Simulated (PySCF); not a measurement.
**C₄H₃N: a look at the electrons**

For C₄H₃N, the scripts below localise its valence orbitals, probe its ring current by NICS and see where an electron leaves and enters.

Method: levels as typed in each script, gas phase, geometry from GFN2-xTB; program: PySCF 2.14.0.

### Step 1. Starting geometry

8 atoms, charge 0, spin multiplicity 1.

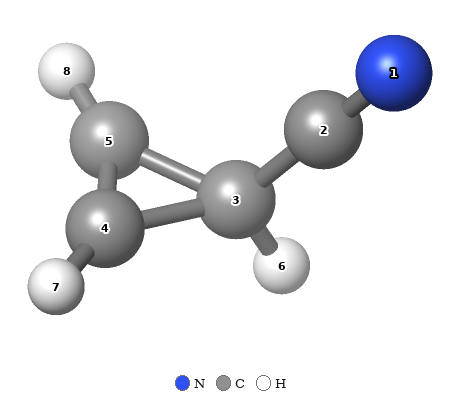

The structure; nitrogen blue, carbon grey, hydrogen white; atoms are numbered from 1 in the order of the file.

Geometry (Å):

```xyz
8
charge 0, multiplicity 1
N    -2.15240   -0.00006    0.30472
C    -1.07937    0.00017   -0.09646
C     0.25386   -0.00010   -0.59446
C     1.35221    0.64687    0.22178
C     1.35221   -0.64683    0.22188
H     0.31161   -0.00029   -1.68130
H     1.74085    1.58923    0.51580
H     1.74084   -1.58916    0.51603
```

### Step 2. Localised orbitals (B3LYP/def2-svpd)

input.py

```python
import numpy as np
from pyscf import gto, scf, dft, lo
from pyscf.data.elements import chemcore

def solve(mol, dm0=None, hcore=None):
    mf = (dft.UKS if mol.spin else dft.RKS)(mol, xc='b3lyp')
    mf.grids.level = 3
    mf = mf.density_fit(auxbasis='def2-universal-jkfit')
    mf.conv_tol, mf.max_cycle = 1e-8, 80
    if hcore is not None:
        mf.get_hcore = lambda *args: hcore
    mf.kernel(dm0)
    if not mf.converged:
        mf = mf.newton().run(mf.mo_coeff, mf.mo_occ, max_cycle=30)
    assert mf.converged, 'SCF not converged'
    return mf

mol = gto.M(atom='''
N     -2.15240    -0.00006     0.30472
C     -1.07937     0.00017    -0.09646
C      0.25386    -0.00010    -0.59446
C      1.35221     0.64687     0.22178
C      1.35221    -0.64683     0.22188
H      0.31161    -0.00029    -1.68130
H      1.74085     1.58923     0.51580
H      1.74084    -1.58916     0.51603
''', basis='def2-svpd', charge=0, spin=0, verbose=4)
mf = solve(mol)
occ_all = mf.mo_coeff[:, mf.mo_occ > 0]
occ = occ_all[:, chemcore(mol):]
loc = lo.ibo.ibo(mol, occ, iaos=lo.iao.iao(mol, occ_all))
fock, s = mf.get_fock(), mf.get_ovlp()
ortho = lo.orth_ao(mol, 'meta_lowdin')
ortho = lo.vec_lowdin(lo.iao.iao(mol, occ_all), s)
labels = lo.iao.reference_mol(mol).ao_labels(fmt=None)
vir = lo.vvo.livvo(mol, occ_all, mf.mo_coeff[:, mf.mo_occ == 0])
both = np.hstack([loc, vir])
p = (ortho.T @ s @ both) ** 2
pop = np.array([p[[l[0] == a for l in labels]].sum(0) for a in range(mol.natm)])
spd = np.array([[p[[l[0] == a and l[2][-1] == k for l in labels]].sum(0) for k in 'spd'] for a in range(mol.natm)])
eps = np.einsum('pi,pq,qi->i', both, fock, both)
for i in np.argsort(eps):
    top = np.argsort(-pop[:, i])[:3]
    print('%3d %s %9.4f Eh ' % (i + 1, 'occ' if i < loc.shape[1] else 'vir', eps[i]), '  '.join('%s%d %.3f' % (mol.atom_symbol(a), a + 1, pop[a, i]) for a in top))
np.savez('result.npz', c=both, nocc=loc.shape[1], pop=pop, spd=spd, eps=eps, e=mf.e_tot)
```

Command:

```console
> OMP_NUM_THREADS=1 python input.py
```

What it wrote:

```text
[ENV] PYSCF_TMPDIR <dir>
[ENV] PYSCF_MAX_MEMORY 1375
[INPUT] verbose = 4
[INPUT] num. atoms = 8
[INPUT] num. electrons = 34
[INPUT] charge = 0
[INPUT] spin (= nelec alpha-beta = 2S) = 0
[INPUT] symmetry False subgroup None
[INPUT] Mole.unit = angstrom
[INPUT] Symbol           X                Y                Z      unit          X                Y                Z       unit  Magmom
[INPUT]  1 N     -2.152400000000  -0.000060000000   0.304720000000 AA   -4.067446510514  -0.000113383567   0.575837344677 Bohr   0.0
[INPUT]  2 C     -1.079370000000   0.000170000000  -0.096460000000 AA   -2.039713687072   0.000321253441  -0.182282981976 Bohr   0.0
[INPUT]  3 C      0.253860000000  -0.000100000000  -0.594460000000 AA    0.479725873982  -0.000188972612  -1.123366592009 Bohr   0.0
[INPUT]  4 C      1.352210000000   0.646870000000   0.221780000000 AA    2.555306562898   1.222407138197   0.419103459906 Bohr   0.0
[INPUT]  5 C      1.352210000000  -0.646830000000   0.221880000000 AA    2.555306562898  -1.222331549152   0.419292432518 Bohr   0.0
[INPUT]  6 H      0.311610000000  -0.000290000000  -1.681300000000 AA    0.588857557676  -0.000548020576  -3.177196533231 Bohr   0.0
[INPUT]  7 H      1.740850000000   1.589230000000   0.515800000000 AA    3.289729723949   3.003209448943   0.974720735051 Bohr   0.0
[INPUT]  8 H      1.740840000000  -1.589160000000   0.516030000000 AA    3.289710826688  -3.003077168114   0.975155372059 Bohr   0.0

nuclear repulsion = 132.785236430541
number of shells = 52
number of NR pGTOs = 180
number of NR cGTOs = 124
basis = def2-svpd
ecp = {}

******** <class 'pyscf.df.df_jk.DFRKS'> ********
method = DFRKS
initial guess = minao
damping factor = 0
level_shift factor = 0
DIIS = <class 'pyscf.scf.diis.CDIIS'>
diis_start_cycle = 1
diis_space = 8
diis_damp = 0
SCF conv_tol = 1e-08
SCF conv_tol_grad = None
SCF max_cycles = 80
direct_scf = False
XC library pyscf.dft.libxc version 7.0.0
    S. Lehtola, C. Steigemann, M. J.T. Oliveira, and M. A.L. Marques.,  SoftwareX 7, 1–5 (2018)
XC functionals = b3lyp
    P. J. Stephens, F. J. Devlin, C. F. Chabalowski, and M. J. Frisch.,  J. Phys. Chem. 98, 11623 (1994)
radial grids:
    Treutler-Ahlrichs [JCP 102, 346 (1995); DOI:10.1063/1.469408] (M4) radial grids

becke partition: Becke, JCP 88, 2547 (1988); DOI:10.1063/1.454033
pruning grids: <function nwchem_prune at 0xe689f0d97600>
grids dens level: 3
symmetrized grids: False
atomic radii adjust function: <function treutler_atomic_radii_adjust at 0xe689f0dd4540>
small_rho_cutoff = 0
Set gradient conv threshold to 0.0001
Initial guess from minao.
tot grids = 99800
******** <class 'pyscf.df.df.DF'> ********
auxbasis = def2-universal-jkfit
init E= -209.482567654157
  HOMO = -0.310100089903464  LUMO = -0.0821704618627099  gap/eV = 6.20228
cycle= 1 E= -208.673365576017  delta_E= 0.809  |g|= 0.412  |ddm|= 4.54
  HOMO = -0.240051770611756  LUMO = -0.0407842364330184  gap/eV = 5.42235
cycle= 2 E= -208.523520828266  delta_E= 0.15  |g|= 0.917  |ddm|= 1.64
  HOMO = -0.293135947711241  LUMO = -0.0360101582250385  gap/eV = 6.99675
cycle= 3 E= -208.715684963658  delta_E= -0.192  |g|= 0.104  |ddm|= 1.08
  HOMO = -0.310655630999046  LUMO = -0.0480837561084382  gap/eV = 7.14494
cycle= 4 E= -208.718373783261  delta_E= -0.00269  |g|= 0.028  |ddm|= 0.19
  HOMO = -0.308203910942579  LUMO = -0.0444057051815396  gap/eV = 7.17831
cycle= 5 E= -208.718563828805  delta_E= -0.00019  |g|= 0.00686  |ddm|= 0.0534
  HOMO = -0.308057059501725  LUMO = -0.044506651573927  gap/eV = 7.17157
cycle= 6 E= -208.718574809205  delta_E= -1.1e-05  |g|= 0.00126  |ddm|= 0.0117
  HOMO = -0.308130520674266  LUMO = -0.0445714705636076  gap/eV = 7.17181
cycle= 7 E= -208.718575191748  delta_E= -3.83e-07  |g|= 0.000246  |ddm|= 0.00301
  HOMO = -0.308134624446042  LUMO = -0.0445545741974875  gap/eV = 7.17238
cycle= 8 E= -208.718575205905  delta_E= -1.42e-08  |g|= 9.02e-05  |ddm|= 0.000765
  HOMO = -0.308127283360973  LUMO = -0.0445637234250813  gap/eV = 7.17193
cycle= 9 E= -208.718575207825  delta_E= -1.92e-09  |g|= 2.96e-05  |ddm|= 0.000205
  HOMO = -0.308131256987449  LUMO = -0.0445571291672171  gap/eV = 7.17222
Extra cycle  E= -208.718575207371  delta_E= 4.53e-10  |g|= 5.34e-05  |ddm|= 0.000131
converged SCF energy = -208.718575207371
 Iterative localization: IB/P4/2x2, 9 iter; Final gradient 1.68e-09
 Iterative localization: IB/P4/2x2, 10 iter; Final gradient 4.70e-09
  2 occ   -0.8693 Eh  N1 0.552  C2 0.446  C3 0.002
  3 occ   -0.6532 Eh  C2 0.528  C3 0.471  H6 0.000
  7 occ   -0.6442 Eh  C4 0.495  C5 0.495  C3 0.003
  5 occ   -0.5733 Eh  C4 0.608  H7 0.390  C5 0.002
  1 occ   -0.5733 Eh  C5 0.607  H8 0.390  C4 0.002
  8 occ   -0.5350 Eh  C3 0.501  C5 0.454  C2 0.014
  4 occ   -0.5349 Eh  C3 0.501  C4 0.454  C2 0.014
  6 occ   -0.5286 Eh  C3 0.584  H6 0.405  C2 0.007
  9 occ   -0.3882 Eh  N1 0.994  C3 0.003  C2 0.003
 10 occ   -0.3508 Eh  N1 0.528  C2 0.465  H6 0.003
 12 occ   -0.3492 Eh  N1 0.541  C2 0.449  C5 0.004
 11 occ   -0.3371 Eh  C5 0.484  C4 0.484  H6 0.014
 21 vir   -0.0033 Eh  C4 0.499  C5 0.499  N1 0.001
 15 vir    0.1007 Eh  C2 0.523  N1 0.462  C3 0.010
 19 vir    0.1059 Eh  C2 0.524  N1 0.441  C3 0.025
 18 vir    0.2817 Eh  C4 0.517  C3 0.470  C5 0.007
 16 vir    0.2818 Eh  C5 0.517  C3 0.470  C4 0.007
 22 vir    0.3244 Eh  H6 0.573  C3 0.406  C4 0.009
 20 vir    0.3545 Eh  H8 0.591  C5 0.392  C3 0.009
 23 vir    0.3545 Eh  H7 0.591  C4 0.392  C3 0.009
 17 vir    0.4786 Eh  C3 0.514  C2 0.462  N1 0.009
 13 vir    0.5739 Eh  C5 0.497  C4 0.497  C3 0.006
 14 vir    0.8225 Eh  C2 0.553  N1 0.443  C3 0.002
```

Run time: 11 s. Hardware: 1 thread of Arm Neoverse V1, shared host; peak memory 0.48 GiB.

### Step 3. Analysis of result.npz

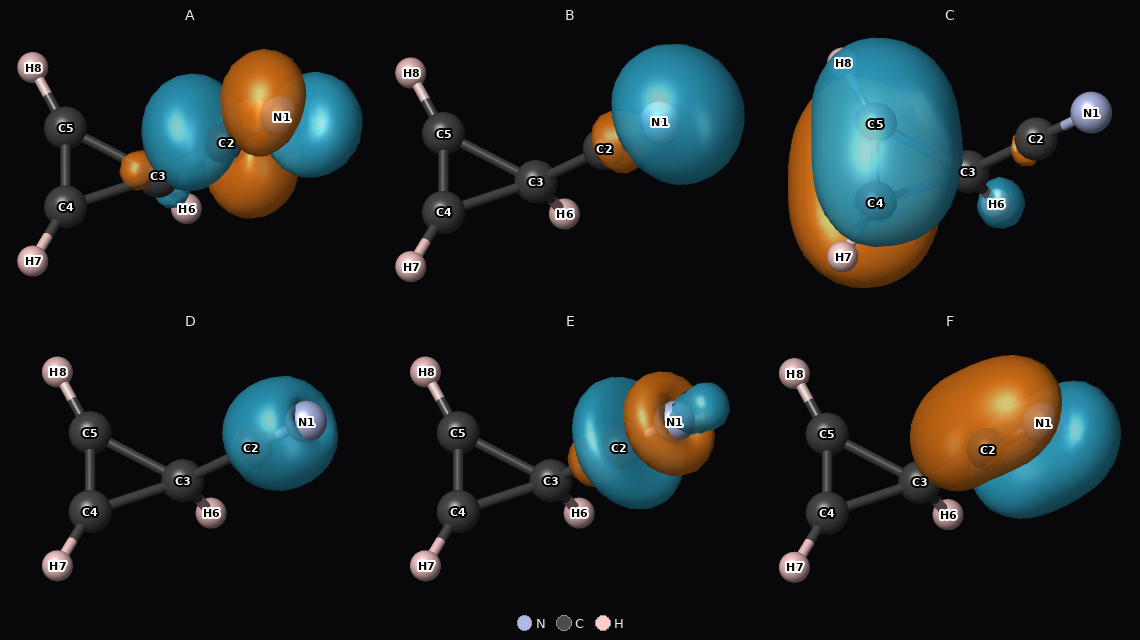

Intrinsic bond orbitals (IBO), occupied and valence-virtual; each surface holds about 85 % of the orbital's density. Energies are diagonal elements of the Fock matrix.

*What does each orbital represent in a Lewis picture?*

By panel:
- A: π* orbital C2–N1 (C2 52 %, N1 46 %; 2.7 eV)
- B: lone pair on N1 (sp1.1-type) (N1 99 %; −10.6 eV)
- C: π bond C5–C4 (C5 48 %, C4 48 %; −9.2 eV)
- D: σ bond N1–C2 (N1 55 %, C2 45 %; −23.6 eV)
- E: σ* orbital C2–N1 (C2 55 %, N1 44 %; 22.4 eV)
- F: π bond N1–C2 (N1 53 %, C2 46 %; −9.6 eV)

Intrinsic bond orbitals (IBO), occupied:

- σ bond N1–C2 (N1 55 %, C2 45 %; −23.6 eV)
- σ bond C2–C3 (C2 53 %, C3 47 %; −17.8 eV)
- σ bond C4–C5 (C4 50 %, C5 50 %; −17.5 eV)
- σ bond C4–H7 (C4 61 %, H7 39 %; −15.6 eV)
- σ bond C5–H8 (C5 61 %, H8 39 %; −15.6 eV)
- σ bond C3–C5 (C3 50 %, C5 45 %; −14.6 eV)
- σ bond C3–C4 (C3 50 %, C4 45 %; −14.6 eV)
- σ bond C3–H6 (C3 58 %, H6 40 %; −14.4 eV)
- lone pair on N1 (sp1.1-type) (N1 99 %; −10.6 eV)
- π bond N1–C2 (N1 53 %, C2 46 %; −9.6 eV)
- π bond N1–C2 (N1 54 %, C2 45 %; −9.5 eV)
- π bond C5–C4 (C5 48 %, C4 48 %; −9.2 eV)

(Continued in part 2 of 3.)
